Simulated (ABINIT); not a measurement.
BeTe (F-43m), treated twice.

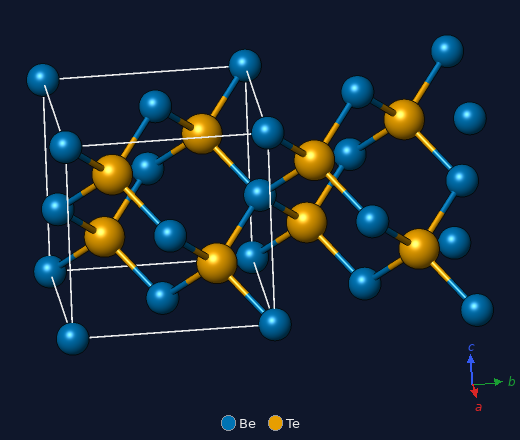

The structure (beryllium blue, tellurium orange). Bonds to atoms that aren't drawn are left out. 1×2×1 conventional cells are drawn. Some periodic images of atoms are drawn too.

```xyz
2
Lattice="0.0000 2.8315 2.8315 2.8315 0.0000 2.8315 2.8315 2.8315 0.0000" Properties=species:S:1:pos:R:3 pbc="T T T"
Be    0.0000    0.0000    0.0000
Te    4.2472    4.2472    4.2472
```

The cell and positions are those that the Materials Project relaxed with its own functionals (PBE, PBE+U or r2SCAN), kept fixed. Spin-orbit coupling is left out unless a run names it.

The first (ABINIT, G0W0 on PBE, norm-conserving files, 4×4×4 mesh, 132 bands, screening to 163.3 eV, Godby-Needs plasmon pole) moved the gap on the mesh from 2.03 eV to 2.81 eV.

What gap does the second give (ABINIT, evGW on PBE, norm-conserving files, 4×4×4 mesh, 132 bands, screening to 163.3 eV, Godby-Needs plasmon pole, carried to self-consistency)?

3.09 eV, that is +0.29 eV from the first. Updating W too weakens the screening and widens the gap further.

The 4×4×4 mesh is coarse for this cell, which bears on the long-range parts of exchange and screening.

In the updated screening the q = 0 part is built from Kohn-Sham bands under a rigid shift, the other q from the quasiparticle levels.

Wall times in the study that this comes from, which may hold more runs than are used here (ABINIT, PBE, BeTe, 2 atoms, cutoff 49 Ha), all on 8 MPI ranks of Arm Neoverse N1, shared host:

| run | k-mesh | bands | screening cutoff | frequencies | runs | wall time |
| --- | --- | --- | --- | --- | --- | --- |
| SCF | 6×6×6 | – | – | – | 1 | 18 s |
| states at fixed density | 4×4×4 | 140 | – | – | 1 | 3.7 min |
| screening | 4×4×4 | 132 | 6 Ha | plasmon pole | 1 | 83 s |
| G0W0 self-energy | 4×4×4 | 132 | 6 Ha | plasmon pole | 1 | 12 s |
| screening, one cycle | 4×4×4 | 132 | 6 Ha | plasmon pole | 4 | 15 to 85 s each |
| evGW self-energy, one cycle | 4×4×4 | 132 | 6 Ha | plasmon pole | 2 | 96 s to 1.8 min each |

Each time is that of one step. Some steps read the files of earlier runs, which need not all be listed here.

[Paths, hosts, dates, memory and timing lines, banners, echoed tables and standing remarks are left out of the program output.]

[Logs are printed without paths, hosts, clocks, repeated set-up lines and the standing remarks that a program may print on its own settings, such as how far it seeks lower states.]

[Runs of the session that timed out or met a known fault of the program may be left out.]

[Hosts, paths, dates, database ids (printed as entryN), source tags and the programs' standing remarks are cut or masked in the printed files.]

[G0W0 gaps are taken among the corrected bands and points alone; a level outside them can change the order at an edge.]

[Where the unnamed code stands beside ABINIT at settings called matched, ABINIT's density can come from a denser mesh and the files from another edition; pairs whose starting gaps differed by over 0.03 eV were left out, so agreement reads better than it is.]
